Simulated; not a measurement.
# CH₆FN₂Nb: single points with varied inputs

How do the results and run time of CH₆FN₂Nb respond when the settings are drawn wide?

Method: the settings change from run to run; program: unnamed code, Gaussian basis.

### Step 1. The molecule

An earlier PBE0-D4 in a triple-zeta def2 set relaxation fixed the geometry. Nb takes a core potential in def2 sets; no spin-orbit term is included.

SMILES `[CH3][Nb](=[NH])([NH2])[F]`, 11 atoms, charge 0, spin multiplicity 1.

Atoms are counted from 1 here; the program's logs count them from 0.

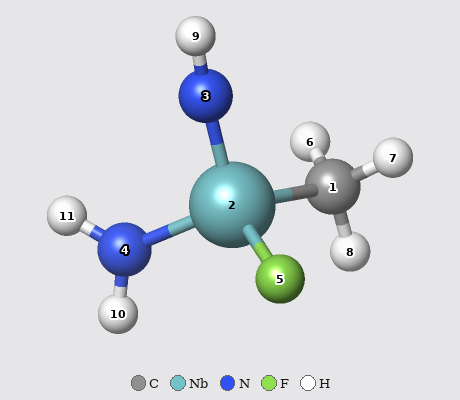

The geometry (carbon grey, niobium teal, nitrogen blue, fluorine green, hydrogen white); atoms are numbered from 1 in the order of the file.

### Step 2. wB97X/def2-TZVPD

Options: charge +1, multiplicity 2, density fitting with def2-universal-jkfit.

The input, in.yaml:

```yaml
crystal:
  periodic: [false, false, false]
  atoms:
    - {symbol: C, position_ang: [-1.533546, 0.633216, 0.117045]}
    - {symbol: Nb, position_ang: [0.587398, 0.258562, 0.256512]}
    - {symbol: N, position_ang: [0.721083, -0.926880, 1.528161]}
    - {symbol: N, position_ang: [1.094717, -0.692256, -1.381478]}
    - {symbol: F, position_ang: [1.475159, 1.897020, 0.576113]}
    - {symbol: H, position_ang: [-2.109913, -0.283582, -0.022354]}
    - {symbol: H, position_ang: [-1.876813, 1.111706, 1.041145]}
    - {symbol: H, position_ang: [-1.740780, 1.309774, -0.720834]}
    - {symbol: H, position_ang: [0.886674, -1.474080, 2.359326]}
    - {symbol: H, position_ang: [1.201290, -0.228683, -2.274932]}
    - {symbol: H, position_ang: [1.360132, -1.661898, -1.458104]}
basis:
  gaussian: {orbitals: def2-TZVPD, fitting: {mean_field: def2-universal-jkfit}}
total_charge: 1
magnetization: {spin_polarized: true, initial_magnetization: 1}
hamiltonian: {xc: {name: wB97X}}
output: {forces: true}
```

Launch:

```
dft run in.yaml --threads 4 --pin off --events-out ev --progress --plain --max-ram 10444MiB
```

Standard output (excerpt; [...] marks lines left out):

```text
Functional definition: wB97X
  name "wB97X"
  cite "Chai & Head-Gordon, J. Chem. Phys. 128, 084106 (2008) doi:10.1063/1.2834918"
  cite "Becke, J. Chem. Phys. 107, 8554 (1997) doi:10.1063/1.475007"
[...]
  # The coefficients of nought are those of the uniform gas.
[...]
      + exact_x_lr(omega)
[...]
      + integral(e_c_pw_opposite_spin*poly(b97_u_opposite, 1, cos1, cos2, cos3, cos4))
669 factors; integrals over basis functions are off by at most 1.6e0 eV
669 factors; integrals over basis functions are off by at most 2.3e-5 eV
[...]
mean field -8377.14437579 eV, -307.8543775778 hartree, gradient 5.6e-6 eV, S^2 0.781667; 6 other end points of the search recorded, 0 dependent functions left out
[...]
reference -8377.14432631 eV, -307.8543757594 hartree; 24, 23 occupied and 221, 222 virtual orbitals, 669 factors
Total energy: -8377.14432631 eV, -307.8543757594 hartree
Atom 0 at    -1.533546     0.633216     0.117045 Å, force     0.121490     0.639568    -0.470794 eV/Å
Atom 1 at     0.587398     0.258562     0.256512 Å, force    -0.965301     3.300887    -3.593879 eV/Å
Atom 2 at     0.721083    -0.926880     1.528161 Å, force     1.091388    -2.670533     3.094347 eV/Å
Atom 3 at     1.094717    -0.692256    -1.381478 Å, force    -0.328334     0.744813     1.018740 eV/Å
Atom 4 at     1.475159     1.897020     0.576113 Å, force    -0.554618    -1.240144    -0.295477 eV/Å
Atom 5 at    -2.109913    -0.283582    -0.022354 Å, force     0.342333    -0.376792    -0.139732 eV/Å
Atom 6 at    -1.876813     1.111706     1.041145 Å, force     0.365827     0.104368     0.124268 eV/Å
Atom 7 at    -1.740780     1.309774    -0.720834 Å, force    -0.048519    -0.078660     0.080448 eV/Å
Atom 8 at     0.886674    -1.474080     2.359326 Å, force    -0.110439    -0.336231     0.327186 eV/Å
Atom 9 at     1.201290    -0.228683    -2.274932 Å, force     0.044755     0.106418    -0.113591 eV/Å
Atom 10 at     1.360132    -1.661898    -1.458104 Å, force     0.041417    -0.193693    -0.031516 eV/Å
Dipole moment:    -0.269117    -0.725836    -0.034910 e Å
```

Run time: 59 s. Hardware: 4 threads of Arm Neoverse V1, shared host; peak memory 1.2 GiB.

Largest force 4.974 eV/Å, ⟨S²⟩ 0.782.

### Step 3. HSE06/STO-3G

Set apart from the defaults: D4 dispersion, the search for lower states set to off.

Changes to in.yaml since step 2:

```diff
@@ -15,6 +15,5 @@
 basis:
-  gaussian: {orbitals: def2-TZVPD, fitting: {mean_field: def2-universal-jkfit}}
-total_charge: 1
-magnetization: {spin_polarized: true, initial_magnetization: 1}
-hamiltonian: {xc: {name: wB97X}}
+  gaussian: {orbitals: STO-3G}
+hamiltonian: {xc: {name: HSE06}, dispersion: d4}
+scf: {lower_state_search: off}
 output: {forces: true}
```

Same command.

Standard output (excerpt; [...] marks lines left out):

```text
Functional definition: HSE06
  name "HSE06"
  cite "Heyd, Scuseria & Ernzerhof, J. Chem. Phys. 118, 8207 (2003) doi:10.1063/1.1564060"
  cite "Krukau, Vydrov, Izmaylov & Scuseria, J. Chem. Phys. 125, 224106 (2006) doi:10.1063/1.2404663"
  cite "Heyd & Scuseria, J. Chem. Phys. 120, 7274 (2004) doi:10.1063/1.1668634"
  cite "Ernzerhof & Perdew, J. Chem. Phys. 109, 3313 (1998) doi:10.1063/1.476928"
  cite "Perdew, Burke & Ernzerhof, Phys. Rev. Lett. 77, 3865 (1996) doi:10.1103/PhysRevLett.77.3865"
  parent pbe
[...]
  # The whole range is PBE's own exchange, as in plane waves. The composition of these papers is wPBEh.
[...]
695 factors; integrals over basis functions are off by at most 3.5e-4 eV
92 factors; integrals over basis functions are off by at most 1.9e-7 eV
[...]
Atom 2 at     0.721083    -0.926880     1.528161 Å, force    -0.354932     2.444974    -2.896807 eV/Å
Atom 3 at     1.094717    -0.692256    -1.381478 Å, force    -0.850490     1.588595     2.550155 eV/Å
Atom 4 at     1.475159     1.897020     0.576113 Å, force    -1.413514    -2.799084    -0.438704 eV/Å
Atom 5 at    -2.109913    -0.283582    -0.022354 Å, force    -0.084277    -0.085583    -0.038725 eV/Å
Atom 6 at    -1.876813     1.111706     1.041145 Å, force    -0.133063     0.055461     0.008406 eV/Å
Atom 7 at    -1.740780     1.309774    -0.720834 Å, force    -0.118749     0.035701    -0.032158 eV/Å
Atom 8 at     0.886674    -1.474080     2.359326 Å, force     0.395279    -1.244675     1.944406 eV/Å
Atom 9 at     1.201290    -0.228683    -2.274932 Å, force     0.249324     0.604902    -1.473170 eV/Å
Atom 10 at     1.360132    -1.661898    -1.458104 Å, force     0.439144    -1.584145    -0.273407 eV/Å
Dipole moment:     0.262856    -0.058807    -0.226671 e Å
Checks for a lower state left out: stability, starts, cluster_reference, orbital_swaps, neighbouring_geometries, increment
```

Run time: 1.1 s. Hardware: 4 threads of Arm Neoverse V1, shared host.

Largest force 3.807 eV/Å, dipole 1.69 D.

### Step 4. B97M-V/def2-mTZVPP

Set apart from the defaults: atoms shaken by 0.15 Å, finite nuclei.

The input, in.yaml:

```yaml
crystal:
  periodic: [false, false, false]
  atoms:
    - {symbol: C, position_ang: [-1.465817, 0.693251, 0.265709]}
    - {symbol: Nb, position_ang: [0.615126, 0.418047, 0.300920]}
    - {symbol: N, position_ang: [0.612797, -0.998841, 1.453044]}
    - {symbol: N, position_ang: [0.978490, -0.573296, -1.279000]}
    - {symbol: F, position_ang: [1.318897, 1.873919, 0.591927]}
    - {symbol: H, position_ang: [-2.121877, -0.227908, -0.104685]}
    - {symbol: H, position_ang: [-1.908528, 1.257975, 1.246829]}
    - {symbol: H, position_ang: [-1.931746, 1.329166, -0.626699]}
    - {symbol: H, position_ang: [0.777461, -1.382861, 2.299387]}
    - {symbol: H, position_ang: [0.990629, -0.395945, -1.950596]}
    - {symbol: H, position_ang: [1.287664, -1.649077, -1.362872]}
basis:
  gaussian: {orbitals: def2-mTZVPP, nuclear_model: gaussian}
hamiltonian: {xc: {name: B97M-V}}
output: {forces: true}
```

Same command.

Standard output (excerpt; [...] marks lines left out):

```text
Functional definition: B97M-V
  name "B97M-V"
  cite "Mardirossian & Head-Gordon, J. Chem. Phys. 142, 074111 (2015) doi:10.1063/1.4907719"
  cite "Becke, J. Chem. Phys. 107, 8554 (1997) doi:10.1063/1.475007"
  cite "Vydrov & Van Voorhis, J. Chem. Phys. 133, 244103 (2010) doi:10.1063/1.3521275"
  # Of w^i u^j: cxij and so on, Table III.
[...]
  gx(w, u) = cx00 + cx01*u + cx02*u^2 + (cx10 + cx11*u)*w
  gss(w, u) = css00 + css02*u^2 + css10*w + (css32*w^3 + css42*w^4)*u^2
  gos(w, u) = cos00 + cos01*u + cos03*u^3 + cos10*w + cos32*w^3*u^2
[...]
      + integral(e_c_pw_mod_opposite_spin*gos(b97_w_opposite, b97_u_opposite)) + vv10(b, c)
1297 factors; their error is unknown
[...]
mean field -8379.49636442 eV, -307.9408115657 hartree, gradient 2.2e-5 eV, S^2 0.000000; 0 other end points of the search recorded, 0 dependent functions left out
[...]
Atom 1 at     0.615126     0.418047     0.300920 Å, force    -5.910452   -12.641448     0.298968 eV/Å
Atom 2 at     0.612797    -0.998841     1.453044 Å, force    -0.071907     2.750048    -3.218800 eV/Å
Atom 3 at     0.978490    -0.573296    -1.279000 Å, force     1.057261   -16.216812    38.695550 eV/Å
Atom 4 at     1.318897     1.873919     0.591927 Å, force     5.735413    11.449607     2.427317 eV/Å
Atom 5 at    -2.121877    -0.227908    -0.104685 Å, force     1.494747     1.341441     1.866877 eV/Å
Atom 6 at    -1.908528     1.257975     1.246829 Å, force     0.854003    -1.769316    -2.204887 eV/Å
Atom 7 at    -1.931746     1.329166    -0.626699 Å, force     1.480443    -0.301333     1.599145 eV/Å
Atom 8 at     0.777461    -1.382861     2.299387 Å, force     0.684852    -1.458120     3.276675 eV/Å
Atom 9 at     0.990629    -0.395945    -1.950596 Å, force     0.751345    12.280685   -42.390074 eV/Å
Atom 10 at     1.287664    -1.649077    -1.362872 Å, force    -1.166074     3.313652     1.100978 eV/Å
Dipole moment:     0.229109     0.108433    -0.321006 e Å
```

Run time: 9 s. Hardware: 4 threads of Arm Neoverse V1, shared host; peak memory 0.3 GiB.

Largest force 44.140 eV/Å, dipole 1.96 D.

### Step 5. PBE0-DH/def2-TZVP

Set apart from the defaults: atoms shaken by 0.15 Å, the search for lower states set to full.

The input, in.yaml:

```yaml
crystal:
  periodic: [false, false, false]
  atoms:
    - {symbol: C, position_ang: [-1.302697, 0.904723, 0.257581]}
    - {symbol: Nb, position_ang: [0.521676, 0.162102, 0.249340]}
    - {symbol: N, position_ang: [0.480506, -0.929285, 1.752604]}
    - {symbol: N, position_ang: [0.944533, -0.588446, -1.606901]}
    - {symbol: F, position_ang: [1.225153, 2.050982, 0.279365]}
    - {symbol: H, position_ang: [-2.114748, -0.308447, -0.202327]}
    - {symbol: H, position_ang: [-1.807796, 0.951325, 1.289308]}
    - {symbol: H, position_ang: [-1.630602, 1.306310, -0.728327]}
    - {symbol: H, position_ang: [0.870323, -1.482808, 2.181583]}
    - {symbol: H, position_ang: [1.222161, -0.240678, -2.182494]}
    - {symbol: H, position_ang: [1.345943, -1.765306, -1.521585]}
basis:
  gaussian: {orbitals: def2-TZVP}
hamiltonian: {xc: {name: PBE0-DH}}
scf: {lower_state_search: full}
output: {forces: true}
```

Launched as before.

Standard output (excerpt; [...] marks lines left out):

```text
Functional definition: PBE0-DH
  name "PBE0-DH"
  cite "Brémond & Adamo, J. Chem. Phys. 135, 024106 (2011) doi:10.1063/1.3604569"
  cite "Perdew, Burke & Ernzerhof, Phys. Rev. Lett. 77, 3865 (1996) doi:10.1103/PhysRevLett.77.3865"
[...]
1463 factors; integrals over basis functions are off by at most 1.1e-3 eV
[...]
mean field -8365.28617056 eV, -307.4185965733 hartree, gradient 3.0e-6 eV, S^2 0.000000; 2 other end points of the search recorded, 0 dependent functions left out
4 core orbitals not correlated: weight in the atoms' cores, before any rotation towards them, 1.000 or more for the frozen orbitals, at most 0.000 for the correlated occupied ones
reference -8365.28620574 eV, -307.4185978662 hartree; 20, 20 occupied and 176, 176 virtual orbitals, 1463 factors
second order -43.66621669 eV of doubles, -0.00000000 eV of singles
[...]
Atom 1 at     0.521676     0.162102     0.249340 Å, force     2.428339    -0.115961     1.288014 eV/Å
Atom 2 at     0.480506    -0.929285     1.752604 Å, force    -8.258690    15.200976   -13.665733 eV/Å
Atom 3 at     0.944533    -0.588446    -1.606901 Å, force   -11.742879   -21.283415    29.953133 eV/Å
Atom 4 at     1.225153     2.050982     0.279365 Å, force    -0.333476    -2.526935     0.277718 eV/Å
Atom 5 at    -2.114748    -0.308447    -0.202327 Å, force     2.611808     2.582195     1.531082 eV/Å
Atom 6 at    -1.807796     0.951325     1.289308 Å, force     0.485814     0.833591    -1.989841 eV/Å
Atom 7 at    -1.630602     1.306310    -0.728327 Å, force     0.075412     1.139667     1.377020 eV/Å
Atom 8 at     0.870323    -1.482808     2.181583 Å, force     9.006109   -13.425150    10.734766 eV/Å
Atom 9 at     1.222161    -0.240678    -2.182494 Å, force    13.235318    16.201136   -27.694611 eV/Å
Atom 10 at     1.345943    -1.765306    -1.521585 Å, force    -1.691759     5.178151    -0.724289 eV/Å
Dipole moment:    -0.002035    -0.509621    -0.342429 e Å
```

It took 17 s on 4 threads of Arm Neoverse V1, shared host; peak memory 0.68 GiB.

Largest force 38.575 eV/Å, dipole 2.95 D.

[end of part 1 of 2]
